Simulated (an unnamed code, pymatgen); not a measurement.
# Lattice constants of Ge: measured and computed

Germanium, cubic, space group Fd3̄m (No. 227); a = 5.658 Å, as measured (doi:10.1107/S0021889875010965). The cell and the atoms were relaxed at zero pressure with eight functionals in the unnamed code.

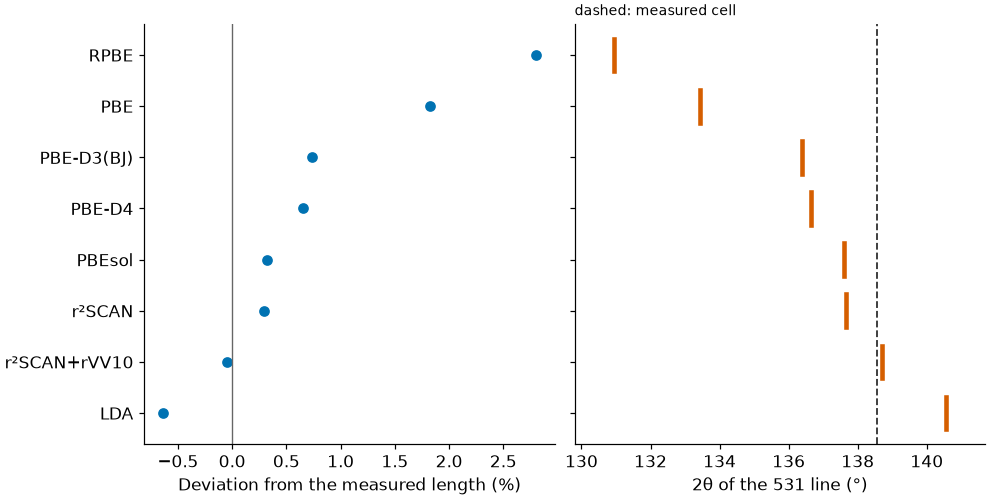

r²SCAN+rVV10 comes closest to the measured volume (−0.1 %); LDA gives the smallest cell (−1.9 %) and RPBE the largest (+8.7 %). LDA, PBEsol and PBE follow in their usual order: LDA binds most strongly, PBE least. The dispersion correction in PBE-D4 makes the cell's volume 3.4 % smaller than with PBE alone. In a powder pattern that matters: with Co Kα₁ radiation (1.7890 Å) the (531) line stands at 138.56° for the measured cell and between 130.95° and 140.55° for the computed ones, a smaller cell giving the larger angle. The computed cells leave out thermal expansion and zero-point motion, which usually make a real cell slightly larger; it was measured at 298.15 K.

| functional | a (Å) | volume (%) |
| --- | --- | --- |
| measured | 5.658 |  |
| LDA | 5.622 | −1.9 |
| r²SCAN+rVV10 | 5.655 | −0.1 |
| r²SCAN | 5.675 | +0.9 |
| PBEsol | 5.676 | +1.0 |
| PBE-D4 | 5.695 | +2.0 |
| PBE-D3(BJ) | 5.700 | +2.2 |
| PBE | 5.761 | +5.6 |
| RPBE | 5.817 | +8.7 |

Run times and hardware (Ge), all on 4 threads of Arm Neoverse V2, shared host:

| program | run | level | atoms | k-mesh | cutoff | wall time |
| --- | --- | --- | --- | --- | --- | --- |
| pymatgen | X-ray powder pattern | – | – | – | – | 1.6 s |
| unnamed code | cell relaxation | PBE | 2 | 10×10×10 | 420 eV | 2.9 s |
| unnamed code | cell relaxation | LDA | 2 | 10×10×10 | 420 eV | 1.8 s |
| unnamed code | cell relaxation | PBEsol | 2 | 10×10×10 | 420 eV | 1.9 s |
| unnamed code | cell relaxation | PBE-D3(BJ) | 2 | 10×10×10 | 420 eV | 2 s |
| unnamed code | cell relaxation | PBE-D4 | 2 | 10×10×10 | 420 eV | 2 s |
| unnamed code | cell relaxation | RPBE | 2 | 10×10×10 | 420 eV | 3.3 s |
| unnamed code | cell relaxation | r2SCAN | 2 | 10×10×10 | 500 eV | 3.8 s |
| unnamed code | cell relaxation | r2SCAN+rVV10 | 2 | 10×10×10 | 500 eV | 4.5 s |
